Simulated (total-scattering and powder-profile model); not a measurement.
# How far must one measure? G(r) of As₂O₃ and the range of Q

Arsenolite (As₂O₃) in the cubic space group Fd3̄m; a = 11.073 Å. G(r) was computed from the structure for X-rays, with the data cut at Q = 12 and 24 Å⁻¹.

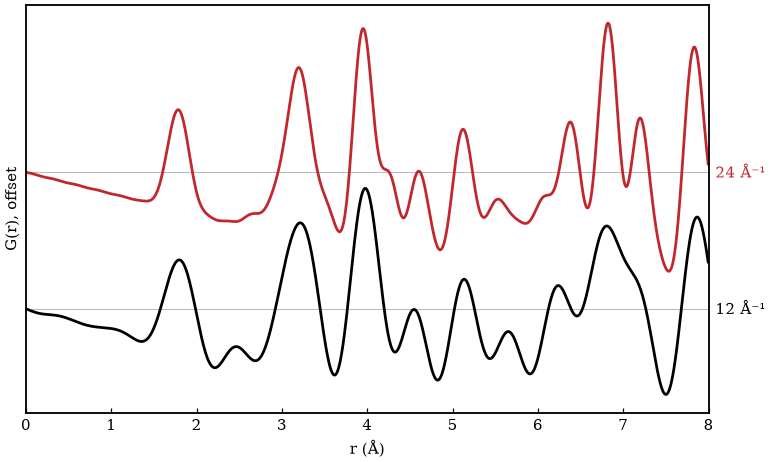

Two distances can be told apart only if they differ by about π/Q_max, which is 0.26 Å at 12 Å⁻¹ and 0.13 Å at 24 Å⁻¹. Thermal motion sets another limit: the pairs at the first distance alone give a peak about 0.29 Å wide, however far the data go. The cut also leaves ripples around every peak, with a period of about 2π/Q_max, 0.52 Å in the lowest curve. They are no distances, though they look like small peaks.
